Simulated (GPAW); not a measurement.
**Os: convergence and level of theory in optics**

Aim: to see which settings the spectrum of Os depends on, and what each costs.

Calculated with GPAW 26.7.0; DFT, PBE, plane-wave PAW (GPAW data sets), scalar-relativistic, RPA, optical limit.

## (1) Starting point

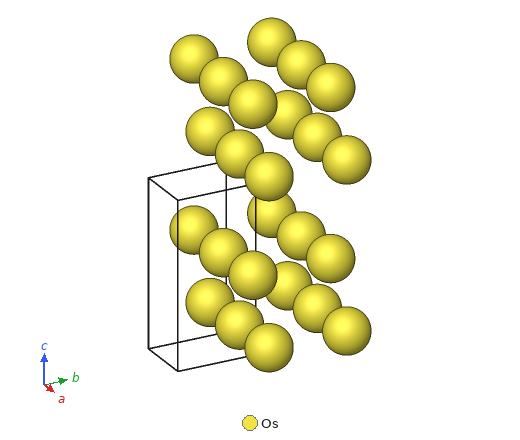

The cell as given, slightly off an axis (osmium yellow). 3×2×2 cells are drawn.

As a file:

```cif
data_structure
_symmetry_space_group_name_H-M 'P 1'
_symmetry_Int_Tables_number 1
_cell_length_a 2.7341
_cell_length_b 2.7341
_cell_length_c 4.3197
_cell_angle_alpha 90.000
_cell_angle_beta 90.000
_cell_angle_gamma 120.000
_cell_volume 27.96
loop_
_atom_site_label
_atom_site_type_symbol
_atom_site_fract_x
_atom_site_fract_y
_atom_site_fract_z
_atom_site_occupancy
Os1 Os 0.66667 0.33333 0.75000 1
Os2 Os 0.33333 0.66667 0.25000 1
```

## (2) Ground state

First the ground state: is it a metal or has it a gap?

This step: DFT, PBE, plane-wave PAW (GPAW data sets), scalar-relativistic, ground state (GPAW 26.7.0).

The input, gs.py:

```python
from ase import Atoms
from ase.dft.bandgap import bandgap
from gpaw import GPAW, PW, FermiDirac

atoms = Atoms(['Os', 'Os'],
              cell=[[2.734100000008, 0.000000000000, 0.000000000000],
                    [-1.367050000004, 2.367800056494, 0.000000000000],
                    [0.000000000000, 0.000000000000, 4.319700000000]],
              scaled_positions=[[0.666666666667, 0.333333333333, 0.750000000000],
                                [0.333333333333, 0.666666666667, 0.250000000000]],
              pbc=[True, True, True])
atoms.calc = GPAW(mode=PW(400), xc='PBE', kpts={'size': (9, 9, 5), 'gamma': True},
                  occupations=FermiDirac(0.05), maxiter=150, txt='gs.txt')
print('energy (eV)', atoms.get_potential_energy())
print('Fermi level (eV)', atoms.calc.get_fermi_level())
print('valence electrons', atoms.calc.get_number_of_electrons())
print('gap (eV)', bandgap(atoms.calc, output=None)[0])
print('direct gap (eV)', bandgap(atoms.calc, direct=True, output=None)[0])
atoms.calc.write('gs.gpw')
```

Launch:

```console
OMP_NUM_THREADS=1 python gs.py
```

Numbers of over 12 decimals in the logs are rounded to 6 here.

The program printed:

```text
__  _  _
 | _ |_)|_||  |
 |__||  | ||/\| - 26.7.0

Versions:
  Python: 3.12.14
  ASE:    3.29.0
  Numpy:  2.5.5
  Scipy:  1.18.1
  Libxc:  7.0.0

Input parameters:
  mode=PW(ecut=400.0),
  kpts=MonkhorstPack(size=(9, 9, 5), gamma=True),
  maxiter=150,
  occupations=Occupations(name='fermi-dirac', width=0.05, fixmagmom=False),
  xc=XC(name='PBE')

Diagonalizing LCAO Hamiltonian
Converting LCAO to pw mode

          Os

[...]
| band index |      eig [eV] | occ [0-2] |
|          0 |       -30.897 |     2.000 |
|        ... |               |           |
|          8 |        12.748 |     2.000 |
|          9 |        12.748 |     2.000 |
[...]
|         19 |        29.379 |     0.000 |
|         20 |        33.213 |     0.000 |

No gap
No difference between direct/indirect transitions

--- standard output ---
energy (eV) -22.343004
Fermi level (eV) 15.992085
valence electrons 28.0
gap (eV) 0.0
direct gap (eV) 0.0
[key lines of the parts left out:]
Converged in 9 steps
Free energy:     -22.347916
dipole moment: (-0.000001, -0.000001, -0.000002)  # |e|*Ang
```

Wall time 11 s (1 thread of Arm Neoverse V1, shared host); peak memory 0.13 GiB.

This step gave:

```
energy       : -22.34 eV
Fermi energy : 15.99 eV
electrons    : 28
```

There are states at the Fermi level within the smearing, so the occupations stay smeared and the carriers get a Drude term.

## (3) Bands for the response

The response needs many more empty bands than the density does.

This step: DFT, PBE, plane-wave PAW (GPAW data sets), scalar-relativistic, bands at fixed density (GPAW 26.7.0).

The input, nscf.py:

```python
from ase.dft.bandgap import bandgap
from gpaw import GPAW, FermiDirac

calc = GPAW('gs.gpw').fixed_density(kpts={'size': (24, 24, 12), 'gamma': True}, nbands=37, convergence={'bands': 31},
                                    occupations=FermiDirac(0.05), txt='nscf.txt')
print('gap (eV)', bandgap(calc, output=None)[0])
print('direct gap (eV)', bandgap(calc, direct=True, output=None)[0])
print('top band over the Fermi level (eV)', min(calc.get_eigenvalues(kpt=k)[30] for k in range(len(calc.get_ibz_k_points()))) - calc.get_fermi_level())
calc.write('full.gpw', mode='all')
```

Launch:

```console
OMP_NUM_THREADS=1 python nscf.py
```

The program printed:

```text
Diagonalizing LCAO Hamiltonian
Converting LCAO to pw mode
convergence criteria:
- Maximum integral of absolute [eigenst]ate change: 4e-08 eV^2 / valence electron
maximum number of iterations: 150

SCF iterations
|iter     |      energy | eigst |  dens |
|iter:   1||             | +2.68 |       |
|iter:   2||             | +0.74 |       |
|iter:   3||             | -0.58 |       |
[...]
|iter:   9||             | -6.56 |       |
|iter:  10||             | -7.13 |       |
|iter:  11||             | -7.58c|       |
SCF steps: 11
  __  _  _
 | _ |_)|_||  |
 |__||  | ||/\| - 26.7.0

Versions:
  Python: 3.12.14
  ASE:    3.29.0
  Numpy:  2.5.5
  Scipy:  1.18.1
  Libxc:  7.0.0

Input parameters:
  mode=PW(ecut=400.0),
  convergence={'bands': 31},
  gpts=array([14, 14, 20]),
  kpts=MonkhorstPack(size=(24, 24, 12), gamma=True),
  maxiter=150,
  nbands=37,
  occupations=Occupations(name='fermi-dirac', width=0.05, fixmagmom=False),
  parallel={},
  xc=XC(name='PBE')

--- standard output ---
gap (eV) 0.0
direct gap (eV) 0.0
top band over the Fermi level (eV) 28.472437
```

Elapsed: 4 min, on 1 thread; peak memory 0.41 GiB.

## (4) Dielectric function, RPA

Transitions between filled and empty bands, summed over the zone, give the optical response, so mesh, band count and broadening shape it.

The induced potential is part of this response.

This step: DFT, PBE, plane-wave PAW (GPAW data sets), scalar-relativistic, RPA, optical limit (GPAW 26.7.0).

The input, df.py:

```python
from gpaw.response.df import DielectricFunction

df = DielectricFunction('full.gpw', frequencies={'type': 'nonlinear', 'domega0': 0.03, 'omega2': 8},
                        ecut=30,
                        eta=0.1,
                        nbands=31,
                        rate=0.03,
                        txt='df.txt')
for direction in ['x', 'z']:
    df.get_dielectric_function(xc='RPA', direction=direction, filename=f'df_{direction}.csv')
```

Launch:

```console
OMP_NUM_THREADS=1 python df.py
```

The program printed:

```text
Using integrator: PointIntegrator
NonLinearFrequencyDescriptor(from 0.000 to 81.130 eV, 521 points)
Nonperiodic BCs:  [False False False]
Using integrator: PointIntegrator
NonLinearFrequencyDescriptor(from 0.000 to 81.130 eV, 521 points)
Nonperiodic BCs:  [False False False]
Using integrator: PointIntegrator

Calculating chi0 body with:
    Ground state adapter containing:
    Number of spins: 1
    Number of kpoints: 6912
    Number of irreducible kpoints: 667
    Number of completely occupied states: 12
    Number of partially occupied states: 16

[...]
Integral kind: spectral function wings

Calculating drude chi0 with:
    Number of frequency points:521
    Plasma frequency decay rate: 0.03 eV

    Ground state adapter containing:
    Number of spins: 1
    Number of kpoints: 6912
    Number of irreducible kpoints: 667
    Number of completely occupied states: 12
    Number of partially occupied states: 16

Symmetries of q_c:
    Direct symmetries (Uq -> q): 12
    Indirect symmetries (TUq -> q): 0
In total 12 allowed symmetries.

667 groups of equivalent kpoints. 90.350116% reduction.

Integral kind: intraband
Plasma frequency:
[[7.56+0.j 0.  +0.j 0.  +0.j]
 [0.  +0.j 7.56+0.j 0.  +0.j]
 [0.  +0.j 0.  +0.j 7.26-0.j]]
```

It took 48 s on 1 thread; peak memory 0.22 GiB.

Numbers from this step:

| Property | Result |
| --- | --- |
| main peak of the optical conductivity above 1 eV, first axis | 2.886 eV |

The Im ε has structure finer than the step of the table below, so its rows give means over 2 eV, whole bins alone (the curve runs from 0.305 to 28.4 eV). Peaks (eV: height): E ∥ x 2.9: 42.2; E ∥ z 0.9: 37.2, 2.7: 38.0.

The Im ε by photon energy; means over each step:

```csv
photon energy (eV),E ∥ x,E ∥ z
2,19.2,26.3
4,24.4,17.9
6,7.60,8.42
8,3.35,3.57
10,3.78,4.11
12,2.86,3.17
14,2.03,2.36
16,2.07,2.66
18,3.25,2.78
20,1.95,1.94
22,1.03,1.09
24,0.757,0.560
26,0.461,0.427
```

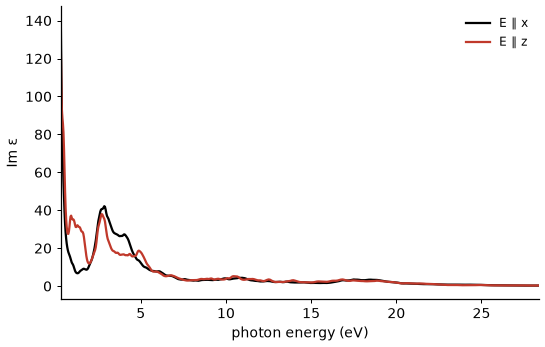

Im ε against photon energy.

## (5) ALDA kernel

ALDA on top of RPA lets exchange and correlation respond too.

This step: DFT, PBE, plane-wave PAW (GPAW data sets), scalar-relativistic, linear-response TDDFT with the ALDA kernel, optical limit (GPAW 26.7.0).

Edit df.py of step 4 so:

```diff
@@ -8,3 +8,3 @@
                         txt='df.txt')
-for direction in ['x', 'z']:
-    df.get_dielectric_function(xc='RPA', direction=direction, filename=f'df_{direction}.csv')
+for direction in ['x']:
+    df.get_dielectric_function(xc='ALDA', direction=direction, filename=f'df_{direction}.csv')
```

Launch:

```console
OMP_NUM_THREADS=1 python df.py
```

The program printed:

```text
Using integrator: PointIntegrator
NonLinearFrequencyDescriptor(from 0.000 to 81.130 eV, 521 points)
Nonperiodic BCs:  [False False False]
Using integrator: PointIntegrator
NonLinearFrequencyDescriptor(from 0.000 to 81.130 eV, 521 points)
Nonperiodic BCs:  [False False False]
Using integrator: PointIntegrator

Calculating chi0 body with:
    Ground state adapter containing:
    Number of spins: 1
    Number of kpoints: 6912
    Number of irreducible kpoints: 667
    Number of completely occupied states: 12
    Number of partially occupied states: 16

[...]
Integral kind: spectral function wings

Calculating drude chi0 with:
    Number of frequency points:521
    Plasma frequency decay rate: 0.03 eV

    Ground state adapter containing:
    Number of spins: 1
    Number of kpoints: 6912
    Number of irreducible kpoints: 667
    Number of completely occupied states: 12
    Number of partially occupied states: 16

Symmetries of q_c:
    Direct symmetries (Uq -> q): 12
    Indirect symmetries (TUq -> q): 0
In total 12 allowed symmetries.

667 groups of equivalent kpoints. 90.350116% reduction.

Integral kind: intraband
Plasma frequency:
[[7.56+0.j 0.  +0.j 0.  +0.j]
 [0.  +0.j 7.56+0.j 0.  +0.j]
 [0.  +0.j 0.  +0.j 7.26-0.j]]
```

Wall time 49 s (1 thread); peak memory 0.32 GiB.

The runs together. The Im ε by photon energy; read off at these points:

```csv
photon energy (eV),base run,ALDA kernel
2.0,11.4,11.4
2.9,41.7,41.7
4.0,27.2,27.2
6.0,7.78,7.78
8.0,3.02,3.02
10.0,4.04,4.03
12.0,2.51,2.48
14.0,1.95,1.96
16.0,1.73,1.75
18.0,3.13,3.19
20.0,1.90,1.90
22.0,1.10,1.10
24.0,0.749,0.753
26.0,0.455,0.459
28.0,0.311,0.315
```

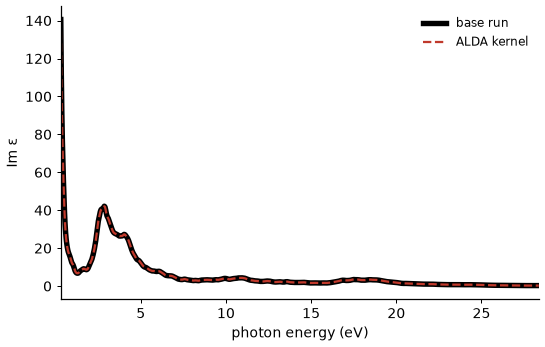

Im ε against photon energy.

The conductivity's main peak above 1 eV stays at 2.89 eV, at about the same cost with the bands' step included (this step alone took 49 s, against 48 s). The two runs hold different numbers of directions, so their times don't compare closely.

## (6) One more variant

In this try the input is made faulty on purpose, to show what that does.

This step: DFT, PBE, plane-wave PAW (GPAW data sets), scalar-relativistic, RPA, optical limit (GPAW 26.7.0).

Edit df.py of step 5 so:

```diff
@@ -7,4 +7,5 @@
                         rate=0.03,
+                        intraband=False,
                         txt='df.txt')
 for direction in ['x']:
-    df.get_dielectric_function(xc='ALDA', direction=direction, filename=f'df_{direction}.csv')
+    df.get_dielectric_function(xc='RPA', direction=direction, filename=f'df_{direction}.csv')
```

Launch:

```console
OMP_NUM_THREADS=1 python df.py
```

The program printed:

```text
Using integrator: PointIntegrator
NonLinearFrequencyDescriptor(from 0.000 to 81.130 eV, 521 points)
Nonperiodic BCs:  [False False False]
Using integrator: PointIntegrator
NonLinearFrequencyDescriptor(from 0.000 to 81.130 eV, 521 points)
Nonperiodic BCs:  [False False False]

Calculating chi0 body with:
    Ground state adapter containing:
    Number of spins: 1
    Number of kpoints: 6912
    Number of irreducible kpoints: 667
    Number of completely occupied states: 12
    Number of partially occupied states: 16

    Linear response parametrization:
    q_c: [0.0, 0.0, 0.0]
    Number of frequency points: 521
    Planewave cutoff: 30.0
    Number of bands: 31
    Number of planewaves: 9
    Broadening (eta): 0.1

Integrating chi0 body.

Symmetries of q_c:
    Direct symmetries (Uq -> q): 12
    Indirect symmetries (TUq -> q): 0
In total 12 allowed symmetries.

667 groups of equivalent kpoints. 90.350116% reduction.

Integral kind: spectral function

Calculating chi0 optical extensions with:
    Ground state adapter containing:
    Number of spins: 1
    Number of kpoints: 6912
    Number of irreducible kpoints: 667
    Number of completely occupied states: 12
    Number of partially occupied states: 16

    Linear response parametrization:
    Number of frequency points: 521
    Planewave cutoff: 30.0
    Number of bands: 31
    Number of planewaves: 9
    Broadening (eta): 0.1
Integrating chi0 head and wings.

Symmetries of q_c:
    Direct symmetries (Uq -> q): 12
    Indirect symmetries (TUq -> q): 0
In total 12 allowed symmetries.

667 groups of equivalent kpoints. 90.350116% reduction.

Integral kind: spectral function wings
```

Elapsed: 42 s, on 1 thread; peak memory 0.22 GiB.

The run finished. A setting was moved off its sound value on purpose, so it serves as a test and not as the result.

The fault put into the input: the carriers' term left out of a metal.

The base run's input doesn't have this fault.

The conductivity's main peak above 1 eV stays at 2.89 eV, at about the same cost with the bands' step included (this step alone took 42 s, against 48 s).

The runs together. Table of Im ε by photon energy; read off at these points:

```csv
photon energy (eV),sound run,this run
0.4,76.0,22.9
2.0,11.4,11.0
2.9,41.7,41.6
4.0,27.2,27.1
6.0,7.78,7.76
8.0,3.02,3.01
10.0,4.04,4.03
12.0,2.51,2.51
14.0,1.95,1.95
16.0,1.73,1.73
18.0,3.13,3.13
20.0,1.90,1.90
22.0,1.10,1.09
24.0,0.749,0.748
26.0,0.455,0.455
28.0,0.311,0.310
```

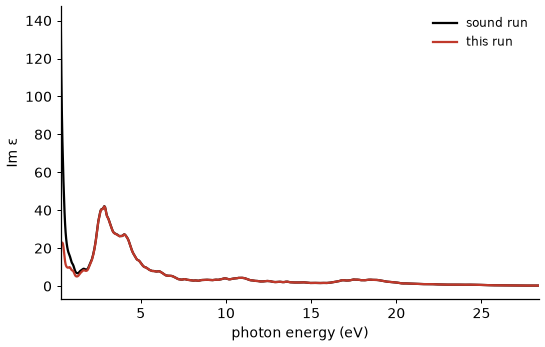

Im ε against photon energy.

## (7) Tetrahedron sum

Another way to do the sum over the zone.

Edit df.py of step 6 so:

```diff
@@ -6,4 +6,4 @@
                         nbands=31,
+                        integrationmode='tetrahedron integration',
                         rate=0.03,
-                        intraband=False,
                         txt='df.txt')
```

Launch:

```console
OMP_NUM_THREADS=1 python df.py
```

The program printed:

```text
Using integrator: TetrahedronIntegrator
NonLinearFrequencyDescriptor(from 0.000 to 81.130 eV, 521 points)
Nonperiodic BCs:  [False False False]
Using integrator: TetrahedronIntegrator
NonLinearFrequencyDescriptor(from 0.000 to 81.130 eV, 521 points)
Nonperiodic BCs:  [False False False]
Using integrator: TetrahedronIntegrator

Calculating chi0 body with:
    Ground state adapter containing:
    Number of spins: 1
    Number of kpoints: 6912
    Number of irreducible kpoints: 667
    Number of completely occupied states: 12
    Number of partially occupied states: 16

[...]
In total 12 allowed symmetries.

667 groups of equivalent kpoints. 90.350116% reduction.

Calculating drude chi0 with:
    Number of frequency points:521
    Plasma frequency decay rate: 0.03 eV

    Ground state adapter containing:
    Number of spins: 1
    Number of kpoints: 6912
    Number of irreducible kpoints: 667
    Number of completely occupied states: 12
    Number of partially occupied states: 16

Symmetries of q_c:
    Direct symmetries (Uq -> q): 12
    Indirect symmetries (TUq -> q): 0
In total 12 allowed symmetries.

667 groups of equivalent kpoints. 90.350116% reduction.

Plasma frequency:
[[7.04+0.j 0.  +0.j 0.  +0.j]
 [0.  +0.j 7.04+0.j 0.  +0.j]
 [0.  +0.j 0.  +0.j 7.89+0.j]]
```

Elapsed: 75 s, on 1 thread; peak memory 0.23 GiB.

This step gave:

| Item | Value |
| --- | --- |
| main peak of the optical conductivity above 1 eV, first axis | 2.913 eV |

The tetrahedron sum gives smoother curves; where it departs from the point sum, at least one of the two isn't converged on this mesh.

The runs together. The Im ε by photon energy; read off at these points:

```csv
photon energy (eV),base run,tetrahedron sum
2.50,33.9,31.7
2.86,42.1,41.1
5.00,12.3,12.5
7.50,3.59,3.48
10.00,4.04,3.91
12.50,2.70,2.47
15.00,1.69,1.75
17.50,3.50,3.31
20.00,1.90,1.84
22.50,0.910,0.873
25.00,0.641,0.634
27.50,0.311,0.325
```

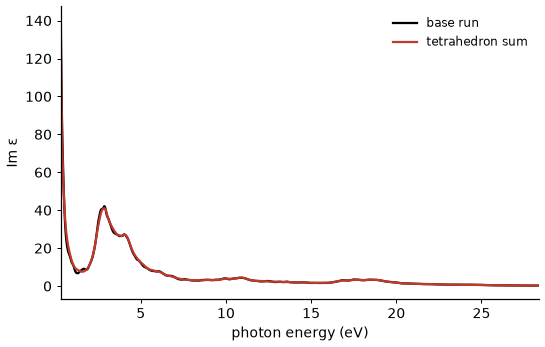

Im ε against photon energy.

The conductivity's main peak above 1 eV goes from 2.89 to 2.91 eV, at about the same cost with the bands' step included (this step alone took 75 s, against 48 s). The two runs hold different numbers of directions, so their times don't compare closely.

## (8) Broadening, 0.02 eV

Only the lines' width or shape changes, not the transitions.

Edit df.py of step 7 so:

```diff
@@ -4,5 +4,4 @@
                         ecut=30,
-                        eta=0.1,
+                        eta=0.02,
                         nbands=31,
-                        integrationmode='tetrahedron integration',
                         rate=0.03,
```

Launch:

```console
OMP_NUM_THREADS=1 python df.py
```

The program printed:

```text
Using integrator: PointIntegrator
NonLinearFrequencyDescriptor(from 0.000 to 81.130 eV, 521 points)
Nonperiodic BCs:  [False False False]
Using integrator: PointIntegrator
NonLinearFrequencyDescriptor(from 0.000 to 81.130 eV, 521 points)
Nonperiodic BCs:  [False False False]
Using integrator: PointIntegrator

Calculating chi0 body with:
    Ground state adapter containing:
    Number of spins: 1
    Number of kpoints: 6912
    Number of irreducible kpoints: 667
    Number of completely occupied states: 12
    Number of partially occupied states: 16

[...]
Integral kind: spectral function wings

Calculating drude chi0 with:
    Number of frequency points:521
    Plasma frequency decay rate: 0.03 eV

    Ground state adapter containing:
    Number of spins: 1
    Number of kpoints: 6912
    Number of irreducible kpoints: 667
    Number of completely occupied states: 12
    Number of partially occupied states: 16

Symmetries of q_c:
    Direct symmetries (Uq -> q): 12
    Indirect symmetries (TUq -> q): 0
In total 12 allowed symmetries.

667 groups of equivalent kpoints. 90.350116% reduction.

Integral kind: intraband
Plasma frequency:
[[7.56+0.j 0.  +0.j 0.  +0.j]
 [0.  +0.j 7.56+0.j 0.  +0.j]
 [0.  +0.j 0.  +0.j 7.26-0.j]]
```

Elapsed: 47 s, on 1 thread; peak memory 0.22 GiB.

The sum runs over mesh points 0.12 Å⁻¹ apart with no interpolation, so peaks are partly noise of the mesh, and the Drude plasma energy, a sum over the Fermi surface, isn't converged.

The Im ε has structure finer than the step of the table below, so its rows give means over 2.5 eV, whole bins alone (the curve runs from 0.305 to 28.4 eV). Peaks (eV: height): base run 2.86: 42.2; broadening, 0.02 eV 2.62: 48.9, 2.86: 53.2, 3.10: 40.1.

The runs together. Im ε against photon energy; means over each step:

```csv
photon energy (eV),base run,"broadening, 0.02 eV"
2.5,23.6,24.4
5.0,14.8,15.0
7.5,4.04,3.88
10.0,3.76,3.80
12.5,2.55,2.52
15.0,1.82,1.76
17.5,3.07,3.14
20.0,2.01,2.01
22.5,0.940,0.925
25.0,0.617,0.609
```

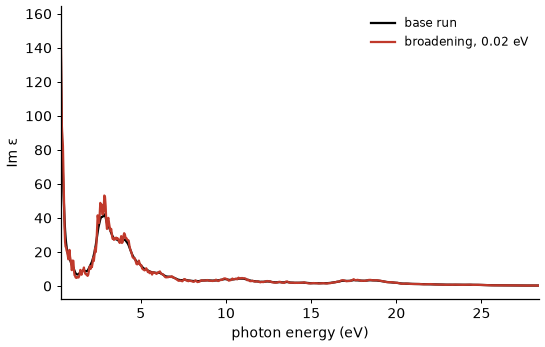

Im ε, plotted against photon energy.

## (9) Outcome

| Property | Result |
| --- | --- |
| main peak of the optical conductivity above 1 eV, first axis | 2.89 eV |

**Reading.** The conductivity's main peak above 1 eV changes by under 1 % in “tetrahedron sum” and “ALDA kernel”. The carriers' damping of 0.03 eV is typed, not computed; it shapes the response at the lowest energies. Spin-orbit coupling is left out although heavy atoms are present. The sum runs over mesh points, so small or evenly spaced maxima can still be ripples of the mesh. The curves end at 28 eV, about where the summed bands run out. In this version of GPAW the matrix elements of the optical limit are incomplete, which can lower ε − 1 by up to a tenth where first-row anions or d states rule, and shift it by more in d metals. GPAW's carrier term has the form −ωp²/(ω + i·rate)², which damps like twice the rate and fails at low energy, so the curves leave the lowest energies out.

[Machine, clock and banner lines and Python warnings are left out of the logs.]

[Logs are printed without paths, hosts, clocks, repeated set-up lines and the standing remarks that a program may print on its own settings, such as how far it seeks lower states.]

[Hosts, paths, dates, database ids (printed as entryN), source tags and the programs' standing remarks are cut or masked in the printed files.]
